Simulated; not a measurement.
## Molecular dynamics of CH₄Al₂O₂ (part 1 of 3)

The run: molecular dynamics of CH₄Al₂O₂, SMILES O[CH]1[AlH][Al]1[OH]. Method and program: UKS BLYP-d3bjatm/def2-SVP.

The geometry comes from this level: PBE0-D4/def2-TZVP. Figures and captions count atoms from 1; the log counts them from 0 in places.

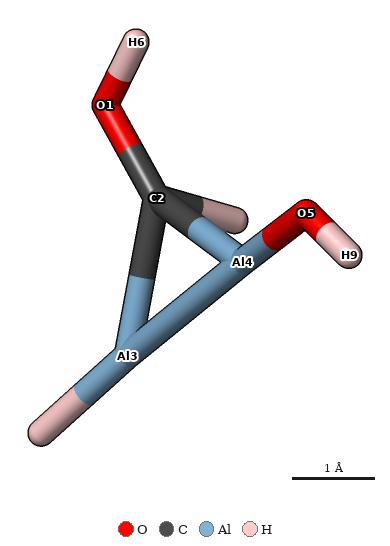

The starting structure (stick view, seen at a tilt; atoms are numbered from 1 in the order of the input). Sticks mark near contacts. Bond lengths as drawn: Al–Al 2.44 Å, Al–C 1.96 to 1.98 Å, Al–H 1.60 Å, Al–O 1.70 Å, C–H 1.17 Å, C–O 1.38 Å and H–O 0.96 Å.

Summary

- outcome: finished
- mean temperature over the second half: 245 K
- trajectory: 50 steps, 25 fs
- ensemble: nvt_nose_hoover
- temperature in the input: 500 K
- time step: 0.5 fs
- potential energy (last step): −18380.0216 eV
- mean-field energy (last step): −18379.6657 eV
- dispersion energy (last step): −0.3559 eV
- SCF solution under orbital rotations (last step): stable
- largest force (length of the vector) (last step): 3.961 eV/Å
- dipole moment (last step): 1.59 D
- hardware: 2 threads of Arm Neoverse V2, 23 GiB of memory available, shared host
- wall time: 2.1 min (CPU time 4.2 min)
- peak memory: 0.41 GiB

So short a trajectory is not equilibrated. The temperature stays far from the 500 K of the thermostat over the second half: the run isn't equilibrated.

Input
```yaml
crystal:
  periodic: [false, false, false]
  atoms:
    - {symbol: O, position_ang: [1.527582, 0.050460, -1.527278]}
    - {symbol: C, position_ang: [0.698913, -0.190410, -0.447816]}
    - {symbol: Al, position_ang: [0.017767, -1.829193, 0.419036]}
    - {symbol: Al, position_ang: [-0.836379, 0.453489, 0.591838]}
    - {symbol: O, position_ang: [-1.753724, 1.880716, 0.624395]}
    - {symbol: H, position_ang: [1.490201, 0.984252, -1.750974]}
    - {symbol: H, position_ang: [1.234935, -0.051436, 0.581934]}
    - {symbol: H, position_ang: [0.174766, -3.408544, 0.256709]}
    - {symbol: H, position_ang: [-2.465559, 2.064366, 1.235055]}
basis:
  gaussian: {orbitals: def2-SVP}
magnetization: {spin_polarized: true, initial_magnetization: 0}
hamiltonian: {xc: {name: BLYP}, dispersion: d3bjatm}
md: {timestep: 0.5 fs, n_steps: 50, ensemble: nvt_nose_hoover, temperature: 500, initial_velocities: maxwell_boltzmann, seed: 288}
```

Command:
```bash
dft run in.yaml --threads 2 --pin off --events-out ev --progress --plain --max-ram 4352MiB
```

Output
```
Functional definition: BLYP
  name "BLYP"
  cite "Becke, Phys. Rev. A 38, 3098 (1988) doi:10.1103/PhysRevA.38.3098"
  cite "Lee, Yang & Parr, Phys. Rev. B 37, 785 (1988) doi:10.1103/PhysRevB.37.785"
  parameter beta = 0.0042
  parameter a = 0.04918
  parameter b = 0.132
  parameter c = 0.2533
  parameter d = 0.349
  exchange = b88_x(beta = beta)
  correlation = lyp_c(a = a, b = b, c = c, d = d)
1062 factors; their error is unknown
mean field evaluation 1: about -18362.0339 eV, gradient 6.4e1 eV
mean field evaluation 2: about -18171.7557 eV, gradient 1.8e2 eV
mean field evaluation 4: about -18377.7552 eV, gradient 2.2e1 eV
mean field evaluation 8: about -18379.9969 eV, gradient 5.7e-1 eV
mean field evaluation 16: about -18379.9467 eV, gradient 2.4e-3 eV
mean field -18379.94673707 eV, -675.4505842120 hartree, gradient 8.8e-5 eV, S^2 0.000000; 0 other end points of the search recorded, 0 dependent functions left out
the calculation of the forces begins
reference -18379.94709694 eV, -675.4505974369 hartree; 26, 26 occupied and 72, 72 virtual orbitals, 1062 factors
md step     0: t =     0.00 fs  T =   500.0 K  F+E_penalty+E_count = -18380.31356099 eV  E_kin = 0.452410 eV  conserved = -18379.86115099 eV  (33 SCF iters)
these checks for a lower state are left out or cut short: starts, cluster_reference, orbital_swaps, neighbouring_geometries, increment
1062 factors; their error is unknown
mean field -18379.93328604 eV, -675.4500898959 hartree, gradient 2.3e-5 eV, S^2 0.000000; 0 other end points of the search recorded, 0 dependent functions left out
the calculation of the forces begins
reference -18379.93364561 eV, -675.4501031098 hartree; 26, 26 occupied and 72, 72 virtual orbitals, 1062 factors
md step     1: t =     0.50 fs  T =   485.8 K  F+E_penalty+E_count = -18380.30001745 eV  E_kin = 0.439543 eV  conserved = -18379.86047475 eV  (34 SCF iters)
[... from here on the SCF iterations and repeated set-up lines of each step are left out, up to the last step ...]
md step     2: t =     1.00 fs  T =   440.8 K  F+E_penalty+E_count = -18380.25780041 eV  E_kin = 0.398821 eV  conserved = -18379.85898073 eV  (34 SCF iters)
md step     3: t =     1.50 fs  T =   387.9 K  F+E_penalty+E_count = -18380.20866570 eV  E_kin = 0.351021 eV  conserved = -18379.85764880 eV  (34 SCF iters)
md step     4: t =     2.00 fs  T =   348.8 K  F+E_penalty+E_count = -18380.17265318 eV  E_kin = 0.315570 eV  conserved = -18379.85709301 eV  (34 SCF iters)
md step     5: t =     2.50 fs  T =   333.0 K  F+E_penalty+E_count = -18380.15859734 eV  E_kin = 0.301340 eV  conserved = -18379.85727808 eV  (33 SCF iters)
md step     6: t =     3.00 fs  T =   338.6 K  F+E_penalty+E_count = -18380.16408405 eV  E_kin = 0.306334 eV  conserved = -18379.85778603 eV  (34 SCF iters)
md step     7: t =     3.50 fs  T =   357.0 K  F+E_penalty+E_count = -18380.18126328 eV  E_kin = 0.323031 eV  conserved = -18379.85828884 eV  (34 SCF iters)
md step     8: t =     4.00 fs  T =   379.3 K  F+E_penalty+E_count = -18380.20183343 eV  E_kin = 0.343179 eV  conserved = -18379.85873827 eV  (34 SCF iters)
md step     9: t =     4.50 fs  T =   396.9 K  F+E_penalty+E_count = -18380.21822963 eV  E_kin = 0.359131 eV  conserved = -18379.85921474 eV  (34 SCF iters)
md step    10: t =     5.00 fs  T =   401.7 K  F+E_penalty+E_count = -18380.22295233 eV  E_kin = 0.363429 eV  conserved = -18379.85967699 eV  (34 SCF iters)
md step    11: t =     5.50 fs  T =   386.8 K  F+E_penalty+E_count = -18380.20960066 eV  E_kin = 0.349972 eV  conserved = -18379.85982218 eV  (33 SCF iters)
md step    12: t =     6.00 fs  T =   352.0 K  F+E_penalty+E_count = -18380.17747367 eV  E_kin = 0.318482 eV  conserved = -18379.85922731 eV  (34 SCF iters)
md step    13: t =     6.50 fs  T =   309.1 K  F+E_penalty+E_count = -18380.13730625 eV  E_kin = 0.279724 eV  conserved = -18379.85785917 eV  (33 SCF iters)
md step    14: t =     7.00 fs  T =   281.2 K  F+E_penalty+E_count = -18380.11065854 eV  E_kin = 0.254416 eV  conserved = -18379.85656253 eV  (34 SCF iters)
md step    15: t =     7.50 fs  T =   288.1 K  F+E_penalty+E_count = -18380.11687834 eV  E_kin = 0.260671 eV  conserved = -18379.85657382 eV  (34 SCF iters)
md step    16: t =     8.00 fs  T =   329.1 K  F+E_penalty+E_count = -18380.15547736 eV  E_kin = 0.297769 eV  conserved = -18379.85813053 eV  (34 SCF iters)
md step    17: t =     8.50 fs  T =   379.6 K  F+E_penalty+E_count = -18380.20300977 eV  E_kin = 0.343433 eV  conserved = -18379.86006883 eV  (34 SCF iters)
md step    18: t =     9.00 fs  T =   408.2 K  F+E_penalty+E_count = -18380.22979121 eV  E_kin = 0.369317 eV  conserved = -18379.86104931 eV  (34 SCF iters)
md step    19: t =     9.50 fs  T =   397.7 K  F+E_penalty+E_count = -18380.21983775 eV  E_kin = 0.359868 eV  conserved = -18379.86063221 eV  (35 SCF iters)
md step    20: t =    10.00 fs  T =   353.4 K  F+E_penalty+E_count = -18380.17824131 eV  E_kin = 0.319728 eV  conserved = -18379.85926055 eV  (34 SCF iters)
md step    21: t =    10.50 fs  T =   296.3 K  F+E_penalty+E_count = -18380.12503575 eV  E_kin = 0.268086 eV  conserved = -18379.85777501 eV  (34 SCF iters)
md step    22: t =    11.00 fs  T =   250.4 K  F+E_penalty+E_count = -18380.08254171 eV  E_kin = 0.226525 eV  conserved = -18379.85691347 eV  (35 SCF iters)
md step    23: t =    11.50 fs  T =   230.0 K  F+E_penalty+E_count = -18380.06408251 eV  E_kin = 0.208137 eV  conserved = -18379.85690978 eV  (35 SCF iters)
md step    24: t =    12.00 fs  T =   236.2 K  F+E_penalty+E_count = -18380.07011189 eV  E_kin = 0.213679 eV  conserved = -18379.85746852 eV  (34 SCF iters)
md step    25: t =    12.50 fs  T =   259.9 K  F+E_penalty+E_count = -18380.09218138 eV  E_kin = 0.235144 eV  conserved = -18379.85815429 eV  (34 SCF iters)
md step    26: t =    13.00 fs  T =   289.3 K  F+E_penalty+E_count = -18380.11933635 eV  E_kin = 0.261799 eV  conserved = -18379.85875101 eV  (34 SCF iters)
md step    27: t =    13.50 fs  T =   313.6 K  F+E_penalty+E_count = -18380.14172110 eV  E_kin = 0.283777 eV  conserved = -18379.85926962 eV  (34 SCF iters)
md step    28: t =    14.00 fs  T =   323.5 K  F+E_penalty+E_count = -18380.15100660 eV  E_kin = 0.292738 eV  conserved = -18379.85971860 eV  (34 SCF iters)
md step    29: t =    14.50 fs  T =   312.2 K  F+E_penalty+E_count = -18380.14077612 eV  E_kin = 0.282454 eV  conserved = -18379.85990053 eV  (34 SCF iters)
md step    30: t =    15.00 fs  T =   278.4 K  F+E_penalty+E_count = -18380.10968174 eV  E_kin = 0.251943 eV  conserved = -18379.85944161 eV  (33 SCF iters)
md step    31: t =    15.50 fs  T =   232.3 K  F+E_penalty+E_count = -18380.06660672 eV  E_kin = 0.210232 eV  conserved = -18379.85819061 eV  (34 SCF iters)
md step    32: t =    16.00 fs  T =   195.6 K  F+E_penalty+E_count = -18380.03185127 eV  E_kin = 0.177009 eV  conserved = -18379.85675822 eV  (34 SCF iters)
md step    33: t =    16.50 fs  T =   191.1 K  F+E_penalty+E_count = -18380.02724138 eV  E_kin = 0.172900 eV  conserved = -18379.85635281 eV  (35 SCF iters)
md step    34: t =    17.00 fs  T =   224.5 K  F+E_penalty+E_count = -18380.05858527 eV  E_kin = 0.203148 eV  conserved = -18379.85755693 eV  (35 SCF iters)
md step    35: t =    17.50 fs  T =   276.7 K  F+E_penalty+E_count = -18380.10764426 eV  E_kin = 0.250364 eV  conserved = -18379.85953799 eV  (34 SCF iters)
md step    36: t =    18.00 fs  T =   315.7 K  F+E_penalty+E_count = -18380.14417010 eV  E_kin = 0.285687 eV  conserved = -18379.86090936 eV  (34 SCF iters)
md step    37: t =    18.50 fs  T =   318.3 K  F+E_penalty+E_count = -18380.14637149 eV  E_kin = 0.288035 eV  conserved = -18379.86094833 eV  (34 SCF iters)
md step    38: t =    19.00 fs  T =   282.3 K  F+E_penalty+E_count = -18380.11245885 eV  E_kin = 0.255427 eV  conserved = -18379.85982546 eV  (34 SCF iters)
md step    39: t =    19.50 fs  T =   224.8 K  F+E_penalty+E_count = -18380.05872487 eV  E_kin = 0.203440 eV  conserved = -18379.85823640 eV  (34 SCF iters)
md step    40: t =    20.00 fs  T =   171.5 K  F+E_penalty+E_count = -18380.00906255 eV  E_kin = 0.155148 eV  conserved = -18379.85699477 eV  (35 SCF iters)
md step    41: t =    20.50 fs  T =   142.6 K  F+E_penalty+E_count = -18379.98247485 eV  E_kin = 0.129051 eV  conserved = -18379.85661073 eV  (35 SCF iters)
md step    42: t =    21.00 fs  T =   145.2 K  F+E_penalty+E_count = -18379.98514745 eV  E_kin = 0.131412 eV  conserved = -18379.85702523 eV  (34 SCF iters)
md step    43: t =    21.50 fs  T =   173.0 K  F+E_penalty+E_count = -18380.01094391 eV  E_kin = 0.156555 eV  conserved = -18379.85779728 eV  (34 SCF iters)
md step    44: t =    22.00 fs  T =   213.0 K  F+E_penalty+E_count = -18380.04771428 eV  E_kin = 0.192723 eV  conserved = -18379.85854947 eV  (34 SCF iters)
md step    45: t =    22.50 fs  T =   251.7 K  F+E_penalty+E_count = -18380.08313606 eV  E_kin = 0.227705 eV  conserved = -18379.85917572 eV  (34 SCF iters)
md step    46: t =    23.00 fs  T =   277.6 K  F+E_penalty+E_count = -18380.10689789 eV  E_kin = 0.251168 eV  conserved = -18379.85969327 eV  (34 SCF iters)
md step    47: t =    23.50 fs  T =   282.1 K  F+E_penalty+E_count = -18380.11107268 eV  E_kin = 0.255286 eV  conserved = -18379.85998719 eV  (34 SCF iters)
md step    48: t =    24.00 fs  T =   261.8 K  F+E_penalty+E_count = -18380.09220794 eV  E_kin = 0.236923 eV  conserved = -18379.85972085 eV  (34 SCF iters)
md step    49: t =    24.50 fs  T =   223.4 K  F+E_penalty+E_count = -18380.05614435 eV  E_kin = 0.202180 eV  conserved = -18379.85861685 eV  (36 SCF iters)
these checks for a lower state are left out or cut short: starts, cluster_reference, orbital_swaps, neighbouring_geometries, increment
1062 factors; their error is unknown
mean field -18379.66529718 eV, -675.4402414866 hartree, gradient 2.2e-5 eV, S^2 0.000000; 0 other end points of the search recorded, 0 dependent functions left out
the calculation of the forces begins
reference -18379.66567026 eV, -675.4402551973 hartree; 26, 26 occupied and 72, 72 virtual orbitals, 1062 factors
1062 factors; their error is unknown
mean field evaluation 416: about -18361.4704 eV, gradient 6.4e1 eV
mean field -18379.66529718 eV, -675.4402414866 hartree, gradient 2.2e-5 eV, S^2 0.000000; 1 other end points of the search recorded, 0 dependent functions left out
the calculation of the forces begins
reference -18379.66567026 eV, -675.4402551973 hartree; 26, 26 occupied and 72, 72 virtual orbitals, 1062 factors
md step    50: t =    25.00 fs  T =   186.8 K  F+E_penalty+E_count = -18380.02118774 eV  E_kin = 0.168988 eV  conserved = -18379.85704007 eV  (35 SCF iters)
```

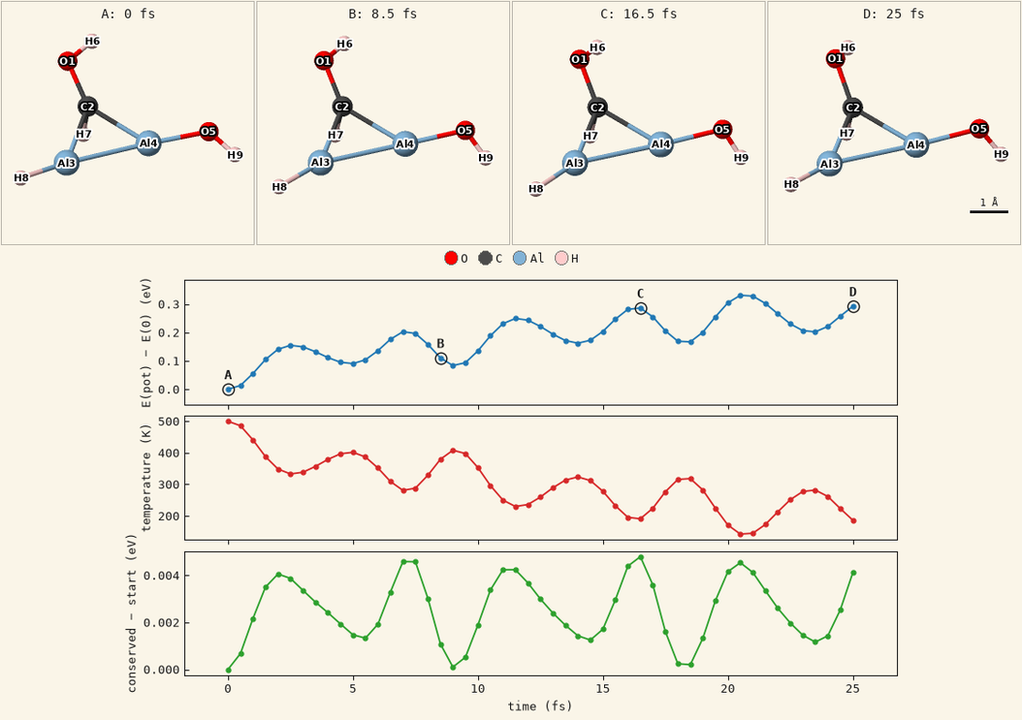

Frames of the molecular dynamics (ball-and-stick, seen at a tilt) above the curves, on which the letters mark them. The trajectory kept here has 51 frames over 25 fs. The temperature starts at 500 K, ranges from 143 to 500 K and averages 245 K over the second half. The potential energy ends 0.292 eV above its first value. The conserved quantity stays within 0.0048 eV. After an unweighted best fit of the last frame on the first, the root-mean-square displacement is 0.20 Å, and H6 has moved furthest (0.35 Å).

```
Total energy: -18380.02156083 eV, -675.4533339343 hartree
Atom 0 at     1.495492     0.094057    -1.600137 Å, force     0.621854     1.417337     1.007204 eV/Å
Atom 1 at     0.761175    -0.196542    -0.405689 Å, force    -0.080553     0.007601    -0.908623 eV/Å
Atom 2 at     0.067124    -1.918050     0.419463 Å, force    -0.148122     0.701186     0.252367 eV/Å
Atom 3 at    -0.896123     0.439020     0.619174 Å, force    -0.234470     0.950079    -0.143022 eV/Å
Atom 4 at    -1.789680     2.010084     0.586971 Å, force     2.299014    -2.091857    -2.455611 eV/Å
Atom 5 at     1.975497     0.994631    -1.452926 Å, force    -0.994995    -1.716005    -0.314945 eV/Å
Atom 6 at     1.358998    -0.053317     0.556221 Å, force     0.111407     0.169010     0.294410 eV/Å
Atom 7 at    -0.044437    -3.503958     0.367180 Å, force     0.049672    -0.265383    -0.251212 eV/Å
Atom 8 at    -2.239552     2.244807     1.357572 Å, force    -1.623807     0.828033     2.519432 eV/Å
Dipole moment:     0.090283     0.129213     0.290099 e Å
```

Trajectory as extended XYZ (Å, eV, eV/Å), 49 of the 51 frames kept, from step=0 to step=50
```
9
Properties=species:S:1:pos:R:3:forces:R:3 step=0 time_fs=0.0 energy=-18380.31356 temperature=500.0
O     1.5276    0.0505   -1.5273    0.2878  -0.7222  -0.2839
C     0.6989   -0.1904   -0.4478    0.0854   0.1178  -0.1910
Al    0.0178   -1.8292    0.4190   -0.1469  -0.3030   0.2163
Al   -0.8364    0.4535    0.5918    0.1133  -0.3857   0.1754
O    -1.7537    1.8807    0.6244    0.2076   0.4118  -0.5209
H     1.4902    0.9843   -1.7510   -0.0403   0.7690  -0.1753
H     1.2349   -0.0514    0.5819    0.1195   0.0497   0.3105
H     0.1748   -3.4085    0.2567    0.0288  -0.1571  -0.0657
H    -2.4656    2.0644    1.2351   -0.6551   0.2197   0.5347
9
Properties=species:S:1:pos:R:3:forces:R:3 step=1 time_fs=0.5 energy=-18380.30002 temperature=485.8
O     1.5255    0.0520   -1.5276    0.3443  -1.4737  -0.1837
C     0.7012   -0.1908   -0.4480    0.0645   0.1329  -0.0665
Al    0.0194   -1.8312    0.4182   -0.1706  -0.1516   0.2419
Al   -0.8389    0.4547    0.5925    0.2247  -0.5222   0.1576
O    -1.7521    1.8815    0.6220   -0.7324   0.7450   0.2442
H     1.5041    0.9742   -1.7414   -0.0631   1.5114  -0.3259
H     1.2440   -0.0546    0.5828    0.0575   0.0365   0.2503
H     0.1641   -3.4049    0.2710    0.0459  -0.2606  -0.0868
H    -2.4731    2.0640    1.2592    0.2292  -0.0176  -0.2310
9
Properties=species:S:1:pos:R:3:forces:R:3 step=2 time_fs=1.0 energy=-18380.25780 temperature=440.8
O     1.5235    0.0533   -1.5280    0.3724  -2.0512  -0.1337
C     0.7034   -0.1912   -0.4482    0.0495   0.1499   0.0627
Al    0.0210   -1.8333    0.4175   -0.1914  -0.0076   0.2655
Al   -0.8414    0.4559    0.5932    0.3308  -0.6535   0.1419
O    -1.7506    1.8824    0.6196   -1.4937   1.0209   0.8945
H     1.5179    0.9678   -1.7325   -0.0587   2.0792  -0.4252
H     1.2531   -0.0577    0.5842   -0.0089   0.0223   0.1828
H     0.1536   -3.4019    0.2850    0.0609  -0.3572  -0.1056
H    -2.4801    2.0637    1.2827    0.9390  -0.2027  -0.8830
```
